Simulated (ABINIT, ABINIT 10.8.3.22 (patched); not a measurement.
## KF (Pm-3m): changed settings of a GW run in ABINIT

Aim: change inputs of a GW run on KF (Pm-3m) and see what moves.

Program: ABINIT 10.8.3.22 (patched build). Level of theory: LDA and many-body steps on it, plane waves. Results are calculated unless marked as measured.

### Step 1. The structure

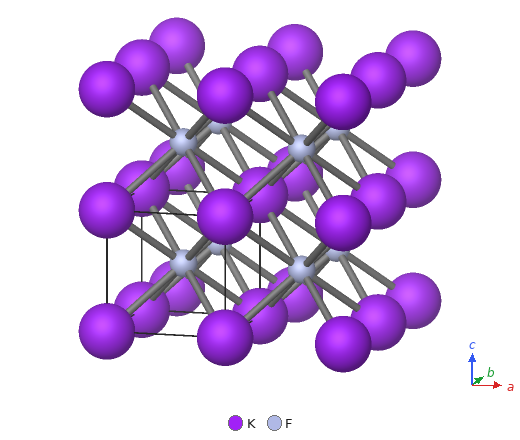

Start, viewed slightly off an axis; potassium purple, fluorine light blue. 2×2×2 cells are drawn. Some periodic images of atoms are drawn too.

Coordinates:

```cif
data_structure
_symmetry_space_group_name_H-M 'P 1'
_symmetry_Int_Tables_number 1
_cell_length_a 3.2590
_cell_length_b 3.2590
_cell_length_c 3.2590
_cell_angle_alpha 90.000
_cell_angle_beta 90.000
_cell_angle_gamma 90.000
_cell_volume 34.61
loop_
_atom_site_label
_atom_site_type_symbol
_atom_site_fract_x
_atom_site_fract_y
_atom_site_fract_z
_atom_site_occupancy
K1 K 0.00000 0.00000 0.00000 1
F2 F 0.50000 0.50000 0.50000 1
```

The cell and positions are those that the Materials Project relaxed with its own functionals (PBE, PBE+U or r2SCAN), kept fixed. This is not the form that KF usually takes at ambient conditions.

### Step 2. Screening, 4×4×4 mesh, 24 bands, screening to 87.1 eV

This step: ABINIT 10.8.3.22 (patched build); RPA screening on LDA, plane waves, norm-conserving pseudopotentials.

The RPA dielectric matrix is built and inverted for each q.

Contents of run.abi:

```
acell 3*1.0 Angstrom
rprim 
  3.258955000000 0.000000000000 0.000000000000
  0.000000000000 3.258955000000 0.000000000000
  0.000000000000 0.000000000000 3.258955000000
ntypat 2
znucl 19 9
natom 2
typat 1 2
xred 
  0.000000000000 0.000000000000 0.000000000000
  0.500000000000 0.500000000000 0.500000000000
pp_dirpath "pseudos"
pseudos "K.upf, F.upf"
ecut 36
ngkpt 4 4 4
nshiftk 1
shiftk 0 0 0
kptopt 1
chksymbreak 0
istwfk *1
occopt 1
irdwfk 1
optdriver 3
nband 24
ecuteps 3.2
inclvkb 2
awtr 1
symchi 1
indata_prefix "in"
outdata_prefix "out"
tmpdata_prefix "tmp"
```

Launch:

```sh
$ abinit run.abi > log
```

Output:

```text
.Version 10.8.3.22 of ABINIT. v10.8.2 released Aug 2026.

 Symmetries : space group Pm -3 m (#221); Bravais cP (primitive cubic)
[... echo of the input left out ...]
== DATASET  1 ==================================================================
-   mpi_nproc: 1, omp_nthreads: -1 (-1 if OMP is not activated)

--- !DatasetInfo
iteration_state: {dtset: 1, }
dimensions: {natom: 2, nkpt: 10, mband: 24, nsppol: 1, nspinor: 1, nspden: 1, mpw: 2469, }
cutoff_energies: {ecut:  36.0, pawecutdg:  -1.0, }
electrons: {nelect:   1.60000000E+01, charge:   0.00000000E+00, occopt:   1.00000000E+00, tsmear:   1.00000000E-02, }

 SCREENING: Calculation of the susceptibility and dielectric matrices

 Based on a program developped by R.W. Godby, V. Olevano, G. Onida, and L. Reining.
 Incorporated in ABINIT by V. Olevano, G.-M. Rignanese, and M. Torrent.
.Using double precision arithmetic ; gwpc =  8

[... cell and pseudopotentials left out ...]
--------------------------------------------------------------------------------

 ==== K-mesh for the wavefunctions ====
 Number of points in the irreducible wedge :    10
[... list of points left out ...]
 Together with 48 symmetry operations and time-reversal symmetry
 yields    64 points in the full Brillouin Zone.

 ==== Q-mesh for the screening function ====
 Number of points in the irreducible wedge :    10
[... list of points left out ...]
 Together with 48 symmetry operations and time-reversal symmetry
 yields    64 points in the full Brillouin Zone.

 setmesh: FFT mesh size selected  =    24x   24x   24
          total number of points  =        13824

 vcoul_init : cutoff-mode = AUXILIARY_FUNCTION
 q-points for optical limit:   1
     1)      0.000010    0.000020    0.000030

- screening: taking advantage of time-reversal symmetry
- Maximum band index for partially occupied states nbvw = 8
- Remaining bands to be divided among processors   nbcw = 16
- Number of bands treated by each node ~16

 Number of electrons calculated from density =   16.0000; Expected =   16.0000
 average of density, n =  0.068500
 r_s =    1.5161
 omega_plasma =   25.2464 [eV]

 calculating chi0 at frequencies [eV] :
  1    0.000000E+00    0.000000E+00
  2    0.000000E+00    2.524642E+01

--------------------------------------------------------------------------------
  q-point number  1        q = ( 0.000000, 0.000000, 0.000000) [r.l.u.]
--------------------------------------------------------------------------------
[... chi0 elements left out ...]
 For q-point:  0.000010 0.000020 0.000030
  dielectric constant =   2.0743
  dielectric constant without local fields =   2.2629

  Average fulfillment of the sum rule on Im[epsilon] for q-point    1 :     27.63  [%]
[... wings left out ...]
  q-point number  2        q = ( 0.250000, 0.000000, 0.000000) [r.l.u.]
--------------------------------------------------------------------------------
[... chi0 elements left out ...]
  Average fulfillment of the sum rule on Im[epsilon] for q-point    2 :     48.37  [%]

 [... 8 further q-points ...]
```

Wall time 8.9 s (1 MPI rank of Arm Neoverse V1, shared host); peak memory 0.13 GiB.

Numbers from this step:

* ε∞ with local fields, on this mesh, along the program's q direction: 2.074
* the same without local fields: 2.263
* plasma frequency: 25.25 eV
* plane waves in the screening matrix: 81

Local fields lower ε∞ by 8 %. On a Γ-centred mesh this coarse the value itself is usually too large, while a short band sum pulls it down.

### Step 3. Base

The self-energy is evaluated for the states that the input lists, and the levels follow from it, in one-shot runs by the linearised quasiparticle equation.

This step: G0W0 on LDA, plane waves, norm-conserving pseudopotentials.

Changes to run.abi since step 2:

```diff
@@ -23,8 +23,17 @@
 irdwfk 1
-optdriver 3
+optdriver 4
 nband 24
+gwcalctyp 0
+ecutsigx 36
+symsigma 1
+nkptgw 2
+kptgw 
+  0.5000000000 0.5000000000 0.0000000000
+  0.0000000000 0.0000000000 0.0000000000
+bdgw 
+  6 10
+  6 11
 ecuteps 3.2
-inclvkb 2
-awtr 1
-symchi 1
+irdscr 1
+ppmodel 1
 indata_prefix "in"
```

Launch:

```sh
$ abinit run.abi > log
```

Output:

```text
.Version 10.8.3.22 of ABINIT. v10.8.2 released Aug 2026.

 Symmetries : space group Pm -3 m (#221); Bravais cP (primitive cubic)
[... echo of the input left out ...]
== DATASET  1 ==================================================================
-   mpi_nproc: 1, omp_nthreads: -1 (-1 if OMP is not activated)

--- !DatasetInfo
iteration_state: {dtset: 1, }
dimensions: {natom: 2, nkpt: 10, mband: 24, nsppol: 1, nspinor: 1, nspden: 1, mpw: 2469, }
cutoff_energies: {ecut:  36.0, pawecutdg:  -1.0, }
electrons: {nelect:   1.60000000E+01, charge:   0.00000000E+00, occopt:   1.00000000E+00, tsmear:   1.00000000E-02, }

 SIGMA: Calculation of the GW corrections

 Based on a program developped by R.W. Godby, V. Olevano, G. Onida, and L. Reining.
 Incorporated in ABINIT by V. Olevano, G.-M. Rignanese, and M. Torrent.
.Using double precision arithmetic ; gwpc =  8

[... cell and pseudopotentials left out ...]
--------------------------------------------------------------------------------

 ==== K-mesh for the wavefunctions ====
 Number of points in the irreducible wedge :    10
[... list of points left out ...]
 Together with 48 symmetry operations and time-reversal symmetry
 yields    64 points in the full Brillouin Zone.

 ==== Q-mesh for screening function ====
 Number of points in the irreducible wedge :    10
[... list of points left out ...]
 Together with 48 symmetry operations and time-reversal symmetry
 yields    64 points in the full Brillouin Zone.

 vcoul_init : cutoff-mode = AUXILIARY_FUNCTION
 q-points for optical limit:   1
     1)      0.000010    0.000020    0.000030
 setmesh: FFT mesh size selected  =    36x   36x   36
          total number of points  =        46656

 Number of electrons calculated from density =   16.0000; Expected =   16.0000
 average of density, n =  0.068500
 r_s =    1.5161
 omega_plasma =   25.2464 [eV]

 === KS Band Gaps ===
  >>>> For spin  1
   Minimum direct gap =   5.9874 [eV], located at k-point      :   0.0000  0.0000  0.0000
   Fundamental gap    =   5.9367 [eV], Top of valence bands at :   0.5000  0.5000  0.0000
                                       Bottom of conduction at :   0.0000  0.0000  0.0000
 SIGMA fundamental parameters:
 PLASMON POLE MODEL  1
 number of plane-waves for SigmaX                 2469
 number of plane-waves for SigmaC and W             81
 number of plane-waves for wavefunctions          2469
 number of bands                                    24
 number of independent spin polarizations            1
 number of spinorial components                      1
 number of k-points in IBZ                          10
 number of q-points in IBZ                          10
 number of symmetry operations                      48
 number of k-points in BZ                           64
 number of q-points in BZ                           64
 number of frequencies for dSigma/dE                 9
 frequency step for dSigma/dE [eV]                0.25
 number of omega for Sigma on real axis              0
 max omega for Sigma on real axis  [eV]           0.00
 zcut for avoiding poles [eV]                     0.10

 EPSILON^-1 parameters (SCR file):
 dimension of the eps^-1 matrix on file             81
 dimension of the eps^-1 matrix used                81
 number of plane-waves for wavefunctions          2469
 number of bands                                    24
 number of q-points in IBZ                          10
 number of frequencies                               2
 number of real frequencies                          1
 number of imag frequencies                          1

 matrix elements of self-energy operator (all in [eV])

 Perturbative Calculation

--- !SelfEnergy_ee
iteration_state: {dtset: 1, }
kpoint     : [   0.500,    0.500,    0.000, ]
spin       : 1
KS_gap     :    8.292
QP_gap     :   13.383
Delta_QP_KS:    5.091
data: !SigmaeeData |
     Band     E0 <VxcDFT>   SigX SigC(E0)      Z dSigC/dE  Sig(E)    E-E0       E
        6   0.146 -20.671 -28.402   5.050   0.807  -0.240 -22.834  -2.163  -2.017
        7   0.146 -20.671 -28.402   5.050   0.807  -0.240 -22.834  -2.163  -2.017
        8   0.768 -21.873 -29.688   5.284   0.804  -0.243 -23.909  -2.036  -1.268
        9   9.060 -11.169  -5.336  -2.405   0.891  -0.122  -8.114   3.055  12.115
       10   9.526 -10.662  -4.631  -2.567   0.891  -0.123  -7.576   3.086  12.612

--- !SelfEnergy_ee
iteration_state: {dtset: 1, }
kpoint     : [   0.000,    0.000,    0.000, ]
spin       : 1
KS_gap     :    5.987
QP_gap     :   10.228
Delta_QP_KS:    4.240
data: !SigmaeeData |
     Band     E0 <VxcDFT>   SigX SigC(E0)      Z dSigC/dE  Sig(E)    E-E0       E
        6   0.717 -21.747 -29.513   5.225   0.805  -0.242 -23.793  -2.046  -1.328
        7   0.717 -21.747 -29.513   5.225   0.805  -0.242 -23.793  -2.046  -1.328
        8   0.717 -21.747 -29.513   5.225   0.805  -0.242 -23.793  -2.046  -1.328
        9   6.705 -10.046  -4.987  -2.598   0.892  -0.121  -7.851   2.195   8.899
       10   8.882 -10.760  -4.750  -2.430   0.892  -0.121  -7.567   3.193  12.075
       11   8.882 -10.760  -4.750  -2.430   0.892  -0.121  -7.567   3.193  12.075

== END DATASET(S) ==============================================================
================================================================================

 -outvars: echo values of variables after computation  --------
           etotal      0.0000000000E+00
            nband          24
             nkpt          10
          spgroup         221
 [... the other variables as echoed above ...]

 Calculation completed.
```

It took 4.4 s on 1 MPI rank; peak memory 0.16 GiB.

This step gave:

- G0W0 gap on the points computed: 10.17 eV
- starting gap on the mesh: 5.937 eV
- k of the valence top: 0.5, 0.5, 0
- k of the conduction bottom: 0, 0, 0
- Z at the valence top: 0.804
- Z at the conduction bottom: 0.892
- least direct G0W0 gap on the computed points: 10.23 eV

The gap on the mesh goes from 5.94 eV to 10.17 eV, a correction of +4.23 eV.

### Step 4. Exchange cutoff

Changes to run.abi since step 3:

```diff
@@ -26,3 +26,3 @@
 gwcalctyp 0
-ecutsigx 36
+ecutsigx 72
 symsigma 1
```

Launch:

```sh
$ abinit run.abi > log
```

Output:

```text
.Version 10.8.3.22 of ABINIT. v10.8.2 released Aug 2026.

 Symmetries : space group Pm -3 m (#221); Bravais cP (primitive cubic)
[... echo of the input left out ...]
== DATASET  1 ==================================================================
-   mpi_nproc: 1, omp_nthreads: -1 (-1 if OMP is not activated)

--- !DatasetInfo
iteration_state: {dtset: 1, }
dimensions: {natom: 2, nkpt: 10, mband: 24, nsppol: 1, nspinor: 1, nspden: 1, mpw: 2469, }
cutoff_energies: {ecut:  36.0, pawecutdg:  -1.0, }
electrons: {nelect:   1.60000000E+01, charge:   0.00000000E+00, occopt:   1.00000000E+00, tsmear:   1.00000000E-02, }

 SIGMA: Calculation of the GW corrections

 Based on a program developped by R.W. Godby, V. Olevano, G. Onida, and L. Reining.
 Incorporated in ABINIT by V. Olevano, G.-M. Rignanese, and M. Torrent.
.Using double precision arithmetic ; gwpc =  8

[... cell and pseudopotentials left out ...]
--------------------------------------------------------------------------------

 ==== K-mesh for the wavefunctions ====
 Number of points in the irreducible wedge :    10
[... list of points left out ...]
 Together with 48 symmetry operations and time-reversal symmetry
 yields    64 points in the full Brillouin Zone.

 ==== Q-mesh for screening function ====
 Number of points in the irreducible wedge :    10
[... list of points left out ...]
 Together with 48 symmetry operations and time-reversal symmetry
 yields    64 points in the full Brillouin Zone.

 vcoul_init : cutoff-mode = AUXILIARY_FUNCTION
 q-points for optical limit:   1
     1)      0.000010    0.000020    0.000030
 setmesh: FFT mesh size selected  =    45x   45x   45
          total number of points  =        91125

 Number of electrons calculated from density =   16.0000; Expected =   16.0000
[...]
number of omega for Sigma on real axis              0
 max omega for Sigma on real axis  [eV]           0.00
 zcut for avoiding poles [eV]                     0.10

 EPSILON^-1 parameters (SCR file):
 dimension of the eps^-1 matrix on file             81
 dimension of the eps^-1 matrix used                81
 number of plane-waves for wavefunctions          2469
 number of bands                                    24
 number of q-points in IBZ                          10
 number of frequencies                               2
 number of real frequencies                          1
 number of imag frequencies                          1

 matrix elements of self-energy operator (all in [eV])

 Perturbative Calculation

--- !SelfEnergy_ee
iteration_state: {dtset: 1, }
kpoint     : [   0.500,    0.500,    0.000, ]
spin       : 1
KS_gap     :    8.292
QP_gap     :   13.390
Delta_QP_KS:    5.098
data: !SigmaeeData |
     Band     E0 <VxcDFT>   SigX SigC(E0)      Z dSigC/dE  Sig(E)    E-E0       E
        6   0.146 -20.671 -28.409   5.050   0.807  -0.240 -22.839  -2.169  -2.023
        7   0.146 -20.671 -28.409   5.050   0.807  -0.240 -22.839  -2.169  -2.023
        8   0.768 -21.873 -29.697   5.284   0.804  -0.243 -23.915  -2.043  -1.275
[...]
--- !SelfEnergy_ee
iteration_state: {dtset: 1, }
kpoint     : [   0.000,    0.000,    0.000, ]
spin       : 1
KS_gap     :    5.987
QP_gap     :   10.234
Delta_QP_KS:    4.247
data: !SigmaeeData |
     Band     E0 <VxcDFT>   SigX SigC(E0)      Z dSigC/dE  Sig(E)    E-E0       E
[...]
10   8.882 -10.760  -4.750  -2.430   0.892  -0.121  -7.567   3.193  12.075
       11   8.882 -10.760  -4.750  -2.430   0.892  -0.121  -7.567   3.193  12.075

== END DATASET(S) ==============================================================
================================================================================

 -outvars: echo values of variables after computation  --------
           etotal      0.0000000000E+00
            nband          24
             nkpt          10
          spgroup         221
 [... the other variables as echoed above ...]

 Calculation completed.
```

Elapsed: 5.5 s, on 1 MPI rank; peak memory 0.28 GiB.

Numbers from this step:

```
G0W0 gap on the points computed              : 10.17 eV
starting gap on the mesh                     : 5.937 eV
k of the valence top                         : 0.5, 0.5, 0
k of the conduction bottom                   : 0, 0, 0
Z at the valence top                         : 0.804
Z at the conduction bottom                   : 0.892
least direct G0W0 gap on the computed points : 10.23 eV
```

### Step 5. Fewer bands in the self-energy

Changes to run.abi since step 4:

```diff
@@ -24,5 +24,5 @@
 optdriver 4
-nband 24
+nband 22
 gwcalctyp 0
-ecutsigx 72
+ecutsigx 36
 symsigma 1
```

Launch:

```sh
$ abinit run.abi > log
```

Output:

```text
.Version 10.8.3.22 of ABINIT. v10.8.2 released Aug 2026.

 Symmetries : space group Pm -3 m (#221); Bravais cP (primitive cubic)
[... echo of the input left out ...]
== DATASET  1 ==================================================================
-   mpi_nproc: 1, omp_nthreads: -1 (-1 if OMP is not activated)

--- !DatasetInfo
iteration_state: {dtset: 1, }
dimensions: {natom: 2, nkpt: 10, mband: 22, nsppol: 1, nspinor: 1, nspden: 1, mpw: 2469, }
cutoff_energies: {ecut:  36.0, pawecutdg:  -1.0, }
electrons: {nelect:   1.60000000E+01, charge:   0.00000000E+00, occopt:   1.00000000E+00, tsmear:   1.00000000E-02, }

 SIGMA: Calculation of the GW corrections

 Based on a program developped by R.W. Godby, V. Olevano, G. Onida, and L. Reining.
 Incorporated in ABINIT by V. Olevano, G.-M. Rignanese, and M. Torrent.
.Using double precision arithmetic ; gwpc =  8

[... cell and pseudopotentials left out ...]
--------------------------------------------------------------------------------

 ==== K-mesh for the wavefunctions ====
 Number of points in the irreducible wedge :    10
[... list of points left out ...]
 Together with 48 symmetry operations and time-reversal symmetry
 yields    64 points in the full Brillouin Zone.

 ==== Q-mesh for screening function ====
 Number of points in the irreducible wedge :    10
[... list of points left out ...]
 Together with 48 symmetry operations and time-reversal symmetry
 yields    64 points in the full Brillouin Zone.

 vcoul_init : cutoff-mode = AUXILIARY_FUNCTION
 q-points for optical limit:   1
     1)      0.000010    0.000020    0.000030
 setmesh: FFT mesh size selected  =    36x   36x   36
          total number of points  =        46656

 Number of electrons calculated from density =   16.0000; Expected =   16.0000
[...]
number of omega for Sigma on real axis              0
 max omega for Sigma on real axis  [eV]           0.00
 zcut for avoiding poles [eV]                     0.10

 EPSILON^-1 parameters (SCR file):
 dimension of the eps^-1 matrix on file             81
 dimension of the eps^-1 matrix used                81
 number of plane-waves for wavefunctions          2469
 number of bands                                    24
 number of q-points in IBZ                          10
 number of frequencies                               2
 number of real frequencies                          1
 number of imag frequencies                          1

 matrix elements of self-energy operator (all in [eV])

 Perturbative Calculation

--- !SelfEnergy_ee
iteration_state: {dtset: 1, }
kpoint     : [   0.500,    0.500,    0.000, ]
spin       : 1
KS_gap     :    8.292
QP_gap     :   13.397
Delta_QP_KS:    5.105
data: !SigmaeeData |
     Band     E0 <VxcDFT>   SigX SigC(E0)      Z dSigC/dE  Sig(E)    E-E0       E
        6   0.146 -20.671 -28.402   5.099   0.807  -0.239 -22.795  -2.125  -1.979
        7   0.146 -20.671 -28.402   5.099   0.807  -0.239 -22.795  -2.125  -1.979
        8   0.768 -21.873 -29.688   5.342   0.805  -0.242 -23.864  -1.991  -1.223
[...]
--- !SelfEnergy_ee
iteration_state: {dtset: 1, }
kpoint     : [   0.000,    0.000,    0.000, ]
spin       : 1
KS_gap     :    5.987
QP_gap     :   10.230
Delta_QP_KS:    4.242
data: !SigmaeeData |
     Band     E0 <VxcDFT>   SigX SigC(E0)      Z dSigC/dE  Sig(E)    E-E0       E
[...]
10   8.882 -10.760  -4.750  -2.379   0.893  -0.120  -7.518   3.242  12.124
       11   8.882 -10.760  -4.750  -2.379   0.893  -0.120  -7.518   3.242  12.124

== END DATASET(S) ==============================================================
================================================================================

 -outvars: echo values of variables after computation  --------
           etotal      0.0000000000E+00
            nband          22
             nkpt          10
          spgroup         221
 [... the other variables as echoed above ...]

 Calculation completed.
```

Wall time 4.2 s (1 MPI rank); peak memory 0.16 GiB.

Numbers from this step:

| Quantity | Value |
| --- | --- |
| G0W0 gap on the points computed | 10.17 eV |
| starting gap on the mesh | 5.937 eV |
| k of the valence top | 0.5, 0.5, 0 |
| k of the conduction bottom | 0, 0, 0 |
| Z at the valence top | 0.805 |
| Z at the conduction bottom | 0.893 |
| least direct G0W0 gap on the computed points | 10.23 eV |

(Continued in part 2 of 2.)

[Paths, hosts, dates, memory and timing lines, banners, echoed tables and standing remarks are left out of the program output.]

[Logs are printed without paths, hosts, clocks, repeated set-up lines and the standing remarks that a program may print on its own settings, such as how far it seeks lower states.]

[Runs of the session that timed out or met a known fault of the program may be left out.]

[Hosts, paths, dates, database ids (printed as entryN), source tags and the programs' standing remarks are cut or masked in the printed files.]

[G0W0 gaps are taken among the corrected bands and points alone; a level outside them can change the order at an edge.]

[Where the unnamed code stands beside ABINIT at settings called matched, ABINIT's density can come from a denser mesh and the files from another edition; pairs whose starting gaps differed by over 0.03 eV were left out, so agreement reads better than it is.]
